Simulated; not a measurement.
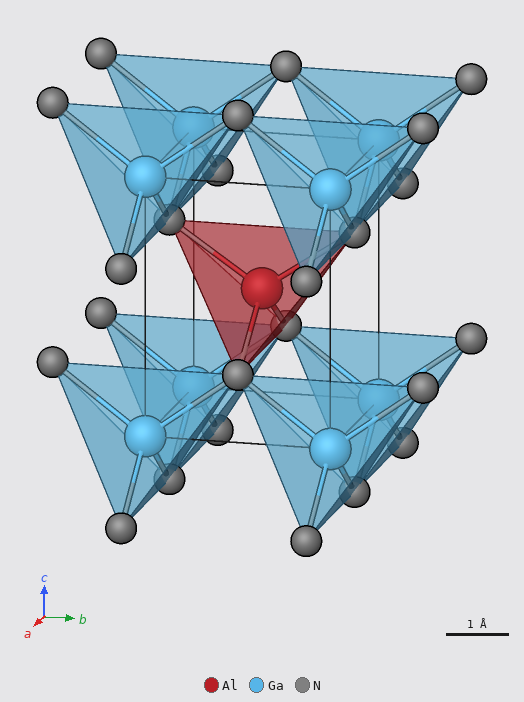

Figure 1. The input geometry (polyhedral view of the cell of the calculation, seen slightly off an axis; polyhedra are completed across the faces of the cell).

# Run report: AlGaN$_{2}$, geometry relaxation (part 1 of 2)

AlGaN$_{2}$ (P-4m2, 4 atoms in the cell), computed with DFT PBEsol, scalar-relativistic, plane waves, PAW, no spin polarisation.

The structure derives from a Materials Project entry. It belongs to a series of runs on one base structure; here: relaxed at 18 GPa.

The input:
```yaml
crystal:
  lattice:
    - [3.1082665306, 0.0, 0.0]
    - [0.0, 3.1082665306, 0.0]
    - [0.0, 0.0, 4.3721853253]
  atoms:
    - { symbol: Al, position: [0.5, 0.5, 0.5] }
    - { symbol: Ga, position: [0.0, 0.0, 0.0] }
    - { symbol: "N", position: [0.5, 0.0, 0.7395613803] }
    - { symbol: "N", position: [0.0, 0.5, 0.2604386197] }
basis:
  ecutwfc: 420
kpoints:
  mp_grid: { grid: [8, 8, 6] }
hamiltonian:
  xc: pbesol
scf:
  occupations: { method: fixed }
output:
  forces: true
  stress: true
  eigenvalues: true
  write_density: true
  write_potential: true
  elf: true
  volumetric_format: npy
relax:
  adjacent_minimum: "off"
  f_tol: 0.001
  max_steps: 60
  cell: { stress_tol: 0.02, p_target: 18.0 }
```

Run on 1 thread of Intel Xeon (Sapphire Rapids), 32 GiB of memory available, shared host.

Launched with:
```bash
dft run input.yaml --threads 1 --pin off --max-ram 3072MiB --backend cpu --events-out ev --progress --plain --runs-dir out
```

The program's output:
```
Engine: dft, x86_64-unknown-linux-gnu
Pseudopotentials: kind: paw
Pseudopotential: Al, paw, valence charge 3, recommended cutoff 420 eV (normal), Al.paw
Pseudopotential: Ga, paw, valence charge 13, recommended cutoff 420 eV (normal), Ga.paw
Pseudopotential: N, paw, valence charge 5, recommended cutoff 420 eV (normal), N.paw
Functional definition: PBEsol
  exchange = pbesol_x
  correlation = pbesol_c
Crystal: 4 atoms, lattice volume = 42.241 Å³
Basis set: ecut = 420 eV, 823 PW (Γ), exchange–correlation on 48×48×60 points (8 copies of the dense FFT grid, shifted against one another)
Bands: 17, of which v1, the nominal top of the filled ones, is band 13 counted from 1 (12 counted from 0)
Symmetry: 8 space group operations
Space group: P-4m2 (ITA 115), of the structure as read, at distance tolerance 3.5e-5 Å
k-points: 60 of 384 (time reversal used)
Non-local potential: Al, projectors of the file, l = 0: 2, l = 1: 2, l = 2: 1
Non-local potential: Ga, projectors of the file, l = 0: 2, l = 1: 2, l = 2: 3, l = 3: 1
Non-local potential: N, projectors of the file, l = 0: 2, l = 1: 2, l = 2: 1
PAW form: soft (Blöchl's): semilocal exchange-correlation on the pseudo side does not see the compensation charge
PAW frozen core: Al, regenerated for the run's functional, and the local potential with it (the file was generated under x = pbe(κ = 0.804, μ = 0.2195149727645171), c = pbe(β = 0.06672455060314922))
PAW frozen core: Ga, regenerated for the run's functional, and the local potential with it (the file was generated under x = pbe(κ = 0.804, μ = 0.2195149727645171), c = pbe(β = 0.06672455060314922))
PAW frozen core: N, regenerated for the run's functional, and the local potential with it (the file was generated under x = pbe(κ = 0.804, μ = 0.2195149727645171), c = pbe(β = 0.06672455060314922))
PAW one-centre angular grid: Al, 110 points (default); XC on 64 Gauss nodes
PAW one-centre angular grid: Ga, 590 points (default); XC on 64 Gauss nodes
PAW one-centre angular grid: N, 110 points (default); XC on 64 Gauss nodes
Initial density: superposition of atomic densities (neutral atoms: chi_scale 0, normalization atom), corrected by the library's trained network
Initial wavefunctions: pseudopotential atomic-orbital guess
Functional: x = pbesol(κ = 0.804, μ = 0.12345679012345678), c = pbesol(β = 0.046)
SCF iter   1: F=—  HF=-5028.728455 eV  |F-HF|=—  |Δ(HF+E_count)|=         —  Δρ=1.12e-2  dr2=5.28e-2  ethr=1.77e-3  ⟨swp⟩=4.9  Hψ=4416  notcnv=0  defer=93
preconditioner: auto → none  [insulator: Δε(μ)=2.940 eV  Ē_g=15.770 eV  n_scr=14 (ndim 8)  ℏωp=29.1 eV  f_vac=0.000  ε∞_Penn≈4.4]
SCF iter   2: F=—  HF=-5028.715453 eV  |F-HF|=—  |Δ(HF+E_count)|=   1.30e-2  Δρ=4.58e-3  dr2=7.49e-3  ethr=2.03e-4  ⟨swp⟩=2.2  Hψ=2001  notcnv=0  defer=120
SCF iter   3: F=—  HF=-5028.713169 eV  |F-HF|=—  |Δ(HF+E_count)|=   2.28e-3  Δρ=6.17e-4  dr2=8.57e-5  ethr=2.88e-5  ⟨swp⟩=2.0  Hψ=1502  notcnv=0  defer=120
SCF iter   4: F=—  HF=-5028.713165 eV  |F-HF|=—  |Δ(HF+E_count)|=   3.63e-6  Δρ=2.74e-4  dr2=1.35e-5  ethr=3.30e-7  ⟨swp⟩=2.8  Hψ=1856  notcnv=0  defer=26
SCF iter   5: F=—  HF=-5028.713166 eV  |F-HF|=—  |Δ(HF+E_count)|=   8.22e-7  Δρ=4.00e-5  dr2=2.55e-7  ethr=5.19e-8  ⟨swp⟩=2.6  Hψ=1920  notcnv=0  defer=28
SCF iter   6: F=-5028.713166 eV  HF=-5028.713166 eV  |F-HF|=1.95e-8  |Δ(HF+E_count)|=   1.75e-7  Δρ=1.24e-5  dr2=2.82e-8  ethr=3.85e-10  ⟨swp⟩=9.2  Hψ=7350  notcnv=0
SCF 1 converged in 6 iterations: F = -5028.713166 eV  dr2 = 2.82e-8
  greatest PAW one-centre occupation: 0.996 electrons in one spin orbital (limit 2), on the Ga atom at site 1 (counted from 0), in its partial waves of l = 2
relax step   1: F+E_penalty+E_count = -5028.71316603 eV  Δ(F+E_penalty+E_count) = +0.000e0 eV  max|allowed force component| = 3.702e-4 eV/Å  Δτ_max = 0.0000 Å  P = +6.996 GPa  Ω = 42.241 Å³  (6 SCF iters, dr2 threshold 1.00e-7 eV, accepted)
Crystal: 4 atoms, lattice volume = 41.065 Å³
Basis set: ecut = 420 eV, 799 PW (Γ), exchange–correlation on 48×48×60 points (8 copies of the dense FFT grid, shifted against one another)
Initial density: handed on by an earlier stage of this run
Initial wavefunctions: those handed on with the density
iter 1 solved again at ethr=6.93e-5 eV; its pass at ethr=3.10e-3 eV (dr2=1.80e-2 eV) is discarded
SCF iter   1: F=—  HF=-5028.646698 eV  |F-HF|=—  |Δ(HF+E_count)|=         —  Δρ=6.33e-3  dr2=1.82e-2  ethr=6.93e-5  ⟨swp⟩=1.0  Hψ=5332  notcnv=0  defer=1
preconditioner: auto → none  [insulator: Δε(μ)=3.282 eV  Ē_g=16.032 eV  n_scr=14 (ndim 8)  ℏωp=29.5 eV  f_vac=0.000  ε∞_Penn≈4.4]
SCF iter   2: F=—  HF=-5028.642084 eV  |F-HF|=—  |Δ(HF+E_count)|=   4.61e-3  Δρ=2.91e-3  dr2=2.60e-3  ethr=6.93e-5  ⟨swp⟩=2.0  Hψ=1763  notcnv=0  defer=120
SCF iter   3: F=—  HF=-5028.641320 eV  |F-HF|=—  |Δ(HF+E_count)|=   7.64e-4  Δρ=6.02e-4  dr2=9.11e-5  ethr=1.00e-5  ⟨swp⟩=2.0  Hψ=1501  notcnv=0  defer=120
SCF iter   4: F=—  HF=-5028.641323 eV  |F-HF|=—  |Δ(HF+E_count)|=   2.46e-6  Δρ=1.83e-4  dr2=1.14e-5  ethr=3.50e-7  ⟨swp⟩=2.0  Hψ=1838  notcnv=0  defer=64
SCF iter   5: F=-5028.641314 eV  HF=-5028.641314 eV  |F-HF|=1.81e-8  |Δ(HF+E_count)|=   8.82e-6  Δρ=3.22e-5  dr2=2.32e-7  ethr=1.54e-9  ⟨swp⟩=8.1  Hψ=8146  notcnv=0
SCF 2 converged in 5 iterations: F = -5028.641314 eV  dr2 = 2.32e-7
relax step   2: F+E_penalty+E_count = -5028.64131380 eV  Δ(F+E_penalty+E_count) = +7.185e-2 eV  max|allowed force component| = 5.239e-2 eV/Å  Δτ_max = 0.0014 Å  P = +13.801 GPa  Ω = 41.065 Å³  energy of the carried Pulay correction = +4.020e-3 eV  (5 SCF iters, dr2 threshold 4.00e-7 eV, accepted)
Crystal: 4 atoms, lattice volume = 40.371 Å³
Basis set: ecut = 420 eV, 791 PW (Γ), exchange–correlation on 48×48×60 points (8 copies of the dense FFT grid, shifted against one another)
iter 1 solved again at ethr=2.61e-5 eV; its pass at ethr=3.10e-3 eV (dr2=6.79e-3 eV) is discarded
SCF iter   1: F=—  HF=-5028.576638 eV  |F-HF|=—  |Δ(HF+E_count)|=         —  Δρ=3.91e-3  dr2=6.92e-3  ethr=2.61e-5  ⟨swp⟩=1.0  Hψ=5210  notcnv=0  defer=116
preconditioner: auto → none  [insulator: Δε(μ)=3.289 eV  Ē_g=16.148 eV  n_scr=14 (ndim 8)  ℏωp=29.8 eV  f_vac=0.000  ε∞_Penn≈4.4]
SCF iter   2: F=—  HF=-5028.574837 eV  |F-HF|=—  |Δ(HF+E_count)|=   1.80e-3  Δρ=1.77e-3  dr2=9.44e-4  ethr=2.61e-5  ⟨swp⟩=2.0  Hψ=1771  notcnv=0  defer=120
SCF iter   3: F=—  HF=-5028.574554 eV  |F-HF|=—  |Δ(HF+E_count)|=   2.83e-4  Δρ=3.88e-4  dr2=3.66e-5  ethr=3.63e-6  ⟨swp⟩=2.0  Hψ=1525  notcnv=0  defer=119
SCF iter   4: F=—  HF=-5028.574552 eV  |F-HF|=—  |Δ(HF+E_count)|=   1.47e-6  Δρ=1.17e-4  dr2=3.87e-6  ethr=1.41e-7  ⟨swp⟩=2.0  Hψ=1755  notcnv=0  defer=2
SCF iter   5: F=-5028.574549 eV  HF=-5028.574549 eV  |F-HF|=3.19e-9  |Δ(HF+E_count)|=   3.15e-6  Δρ=2.19e-5  dr2=1.11e-7  ethr=1.54e-9  ⟨swp⟩=8.0  Hψ=7876  notcnv=0
SCF 3 converged in 5 iterations: F = -5028.574549 eV  dr2 = 1.11e-7
relax step   3: F+E_penalty+E_count = -5028.57454890 eV  Δ(F+E_penalty+E_count) = +6.676e-2 eV  max|allowed force component| = 1.727e-2 eV/Å  Δτ_max = 0.0016 Å  P = +18.253 GPa  Ω = 40.371 Å³  energy of the carried Pulay correction = +6.446e-3 eV  (5 SCF iters, dr2 threshold 4.00e-7 eV, accepted)
Crystal: 4 atoms, lattice volume = 40.408 Å³
iter 1 solved again at ethr=9.55e-8 eV; its pass at ethr=3.10e-3 eV (dr2=2.48e-5 eV) is discarded
SCF iter   1: F=—  HF=-5028.578721 eV  |F-HF|=—  |Δ(HF+E_count)|=         —  Δρ=2.44e-4  dr2=2.54e-5  ethr=9.55e-8  ⟨swp⟩=1.0  Hψ=4435  notcnv=0
preconditioner: auto → none  [insulator: Δε(μ)=3.232 eV  Ē_g=16.132 eV  n_scr=14 (ndim 8)  ℏωp=29.8 eV  f_vac=0.000  ε∞_Penn≈4.4]
SCF iter   2: F=—  HF=-5028.578712 eV  |F-HF|=—  |Δ(HF+E_count)|=   9.04e-6  Δρ=9.94e-5  dr2=2.96e-6  ethr=9.55e-8  ⟨swp⟩=2.0  Hψ=1674  notcnv=0
SCF iter   3: F=-5028.578711 eV  HF=-5028.578711 eV  |F-HF|=1.63e-8  |Δ(HF+E_count)|=   8.88e-7  Δρ=1.89e-5  dr2=8.82e-8  ethr=6.71e-10  ⟨swp⟩=8.0  Hψ=7697  notcnv=0
SCF 4 converged in 3 iterations: F = -5028.578711 eV  dr2 = 8.82e-8
relax step   4: F+E_penalty+E_count = -5028.57871102 eV  Δ(F+E_penalty+E_count) = -4.162e-3 eV  max|allowed force component| = 3.519e-3 eV/Å  Δτ_max = 0.0005 Å  P = +17.998 GPa  Ω = 40.408 Å³  energy of the carried Pulay correction = +6.313e-3 eV  (3 SCF iters, dr2 threshold 1.74e-7 eV, accepted)
iter 1 solved again at ethr=1.13e-9 eV; its pass at ethr=3.10e-3 eV (dr2=2.95e-7 eV) is discarded
SCF iter   1: F=—  HF=-5028.578718 eV  |F-HF|=—  |Δ(HF+E_count)|=         —  Δρ=2.85e-5  dr2=3.26e-7  ethr=1.13e-9  ⟨swp⟩=2.1  Hψ=5084  notcnv=0
preconditioner: auto → none  [insulator: Δε(μ)=3.236 eV  Ē_g=16.133 eV  n_scr=14 (ndim 8)  ℏωp=29.8 eV  f_vac=0.000  ε∞_Penn≈4.4]
SCF iter   2: F=—  HF=-5028.578716 eV  |F-HF|=—  |Δ(HF+E_count)|=   2.05e-6  Δρ=1.36e-5  dr2=3.88e-8  ethr=1.13e-9  ⟨swp⟩=2.0  Hψ=1380  notcnv=0
SCF iter   3: F=—  HF=-5028.578716 eV  |F-HF|=—  |Δ(HF+E_count)|=   3.91e-9  Δρ=4.63e-6  dr2=6.88e-9  ethr=1.49e-10  ⟨swp⟩=2.0  Hψ=1337  notcnv=0
SCF iter   4: F=-5028.578716 eV  HF=-5028.578716 eV  |F-HF|=3.03e-10  |Δ(HF+E_count)|=  4.54e-10  Δρ=1.24e-6  dr2=4.01e-10  ethr=4.29e-12  ⟨swp⟩=5.2  Hψ=6383  notcnv=0
SCF 5 converged in 4 iterations: F = -5028.578716 eV  dr2 = 4.01e-10
relax step   5: F+E_penalty+E_count = -5028.57871601 eV  Δ(F+E_penalty+E_count) = -4.990e-6 eV  max|allowed force component| = 7.050e-4 eV/Å  Δτ_max = 0.0001 Å  P = +17.996 GPa  Ω = 40.408 Å³  energy of the carried Pulay correction = +6.313e-3 eV  (4 SCF iters, dr2 threshold 1.12e-9 eV, accepted)
Initial wavefunctions: pseudopotential atomic-orbital guess (no wavefunctions were taken with the density)
iter 1 solved again at ethr=1.93e-8 eV; its pass at ethr=3.10e-3 eV (dr2=5.01e-6 eV) is discarded
SCF iter   1: F=—  HF=-5028.573662 eV  |F-HF|=—  |Δ(HF+E_count)|=         —  Δρ=2.39e-4  dr2=3.40e-6  ethr=1.93e-8  ⟨swp⟩=3.0  Hψ=7324  notcnv=0  defer=120
SCF iter   2: F=—  HF=-5028.573661 eV  |F-HF|=—  |Δ(HF+E_count)|=   7.89e-7  Δρ=1.19e-4  dr2=1.19e-6  ethr=1.31e-8  ⟨swp⟩=2.2  Hψ=1724  notcnv=0  defer=13
SCF iter   3: F=—  HF=-5028.573665 eV  |F-HF|=—  |Δ(HF+E_count)|=   3.88e-6  Δρ=4.50e-5  dr2=3.55e-7  ethr=4.60e-9  ⟨swp⟩=2.0  Hψ=1662  notcnv=0  defer=2
SCF iter   4: F=—  HF=-5028.573665 eV  |F-HF|=—  |Δ(HF+E_count)|=   1.77e-8  Δρ=4.34e-6  dr2=2.44e-9  ethr=1.36e-9  ⟨swp⟩=2.0  Hψ=1777  notcnv=0  defer=2
SCF iter   5: F=—  HF=-5028.573665 eV  |F-HF|=—  |Δ(HF+E_count)|=   1.38e-9  Δρ=1.60e-6  dr2=3.65e-10  ethr=9.37e-12  ⟨swp⟩=2.0  Hψ=1720  notcnv=0  defer=2
SCF iter   6: F=—  HF=-5028.573665 eV  |F-HF|=—  |Δ(HF+E_count)|=  1.70e-10  Δρ=2.45e-7  dr2=1.24e-11  ethr=1.40e-12  ⟨swp⟩=2.0  Hψ=1731  notcnv=0  defer=2
SCF iter   7: F=-5028.573665 eV  HF=-5028.573665 eV  |F-HF|=9.09e-13  |Δ(HF+E_count)|=  4.55e-12  Δρ=5.99e-8  dr2=4.91e-13  ethr=1.00e-12  ⟨swp⟩=6.4  Hψ=5542  notcnv=0
SCF 6 converged in 7 iterations: F = -5028.573665 eV  dr2 = 4.91e-13
relax step   6: F+E_penalty+E_count = -5028.57366483 eV  Δ(F+E_penalty+E_count) = +5.051e-3 eV  max|allowed force component| = 1.268e-3 eV/Å  Δτ_max = 0.0000 Å  P = +17.784 GPa  Ω = 40.408 Å³  stress off target by 2.30e-1 GPa  SCF on the basis re-selected at this cell (its energy is not comparable with the rows above)  (7 SCF iters)
basis re-selected at this cell: Δ(F+E_penalty+E_count) = +5.051e-3 eV, ΔP = -0.212 GPa vs the last step (what re-selecting the basis moved, of the pressure what is left beyond the Pulay correction that the steps carried, after the strain that the cell walked since its last selection, with what the two solves' SCF thresholds leave and, on support functions, any second-order correction that the steps lacked; it is no measure of the basis error at this ecutwfc). This SCF's stress stands 2.30e-1 GPa from its target on what of the cell is left free (relax.cell.stress_tol is 2.00e-2 GPa) and its largest allowed force component is 1.27e-3 eV/Å (relax.f_tol is 1.00e-3 eV/Å): not within both, so this SCF does not close the relaxation
Crystal: 4 atoms, lattice volume = 40.376 Å³
iter 1 solved again at ethr=5.92e-8 eV; its pass at ethr=3.10e-3 eV (dr2=1.54e-5 eV) is discarded
SCF iter   1: F=—  HF=-5028.570161 eV  |F-HF|=—  |Δ(HF+E_count)|=         —  Δρ=1.88e-4  dr2=1.59e-5  ethr=5.92e-8  ⟨swp⟩=1.4  Hψ=4649  notcnv=0
preconditioner: auto → none  [insulator: Δε(μ)=3.240 eV  Ē_g=16.139 eV  n_scr=14 (ndim 8)  ℏωp=29.8 eV  f_vac=0.000  ε∞_Penn≈4.4]
SCF iter   2: F=—  HF=-5028.570154 eV  |F-HF|=—  |Δ(HF+E_count)|=   6.15e-6  Δρ=8.44e-5  dr2=2.15e-6  ethr=5.92e-8  ⟨swp⟩=2.0  Hψ=1667  notcnv=0
SCF iter   3: F=-5028.570154 eV  HF=-5028.570154 eV  |F-HF|=1.82e-8  |Δ(HF+E_count)|=   6.39e-7  Δρ=1.94e-5  dr2=9.16e-8  ethr=5.10e-10  ⟨swp⟩=8.0  Hψ=7675  notcnv=0
SCF 7 converged in 3 iterations: F = -5028.570154 eV  dr2 = 9.16e-8
relax step   7: F+E_penalty+E_count = -5028.57015382 eV  Δ(F+E_penalty+E_count) = +3.511e-3 eV  max|allowed force component| = 2.124e-4 eV/Å  Δτ_max = 0.0001 Å  P = +17.998 GPa  Ω = 40.376 Å³  energy of the carried Pulay correction = +1.125e-4 eV  (3 SCF iters, dr2 threshold 1.33e-7 eV, accepted)
iter 1 solved again at ethr=1.94e-8 eV; its pass at ethr=3.10e-3 eV (dr2=5.05e-6 eV) is discarded
SCF iter   1: F=—  HF=-5028.570023 eV  |F-HF|=—  |Δ(HF+E_count)|=         —  Δρ=2.13e-5  dr2=9.49e-8  ethr=1.94e-8  ⟨swp⟩=3.0  Hψ=7328  notcnv=0  defer=120
preconditioner: auto → none  [insulator: Δε(μ)=3.237 eV  Ē_g=16.139 eV  n_scr=14 (ndim 8)  ℏωp=29.8 eV  f_vac=0.000  ε∞_Penn≈4.4]
SCF iter   2: F=—  HF=-5028.570023 eV  |F-HF|=—  |Δ(HF+E_count)|=   5.24e-7  Δρ=1.03e-5  dr2=2.10e-8  ethr=3.65e-10  ⟨swp⟩=2.2  Hψ=1489  notcnv=0  defer=15
SCF iter   3: F=—  HF=-5028.570023 eV  |F-HF|=—  |Δ(HF+E_count)|=   2.80e-9  Δρ=3.21e-6  dr2=3.66e-9  ethr=8.06e-11  ⟨swp⟩=2.0  Hψ=1680  notcnv=0  defer=15
SCF iter   4: F=—  HF=-5028.570023 eV  |F-HF|=—  |Δ(HF+E_count)|=   1.95e-9  Δρ=5.03e-7  dr2=7.35e-11  ethr=1.41e-11  ⟨swp⟩=2.0  Hψ=1778  notcnv=0  defer=15
SCF iter   5: F=-5028.570023 eV  HF=-5028.570023 eV  |F-HF|=9.09e-13  |Δ(HF+E_count)|=  1.82e-12  Δρ=1.47e-7  dr2=4.81e-12  ethr=1.00e-12  ⟨swp⟩=6.1  Hψ=6228  notcnv=0
SCF 8 converged in 5 iterations: F = -5028.570023 eV  dr2 = 4.81e-12
relax step   8: F+E_penalty+E_count = -5028.57002337 eV  Δ(F+E_penalty+E_count) = +1.304e-4 eV  max|allowed force component| = 6.785e-5 eV/Å  Δτ_max = 0.0000 Å  P = +17.996 GPa  Ω = 40.376 Å³  stress off target by 4.78e-3 GPa  SCF on the basis re-selected at this cell (its energy is not comparable with the rows above)  (5 SCF iters)
```

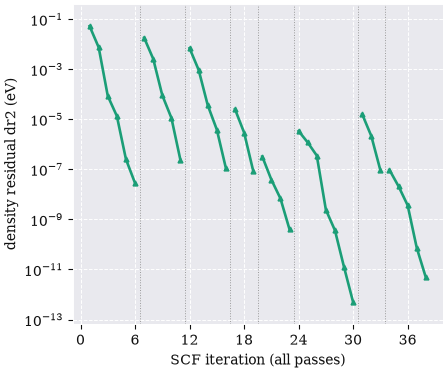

Figure 2. Convergence of the self-consistent field: density residual dr2 against the SCF iteration. The dotted lines part the SCF passes of the relaxation: geometry steps, rejected trials and re-solves on a re-selected basis. The 8 passes take 3 to 7 iterations each, 38 in all.

The PBEsol cell relaxation behind this (4 atoms in its input) took 21 s (wall time) on one thread of Intel Xeon Platinum 8488C (Sapphire Rapids). The machine was shared, and the program was a development build.
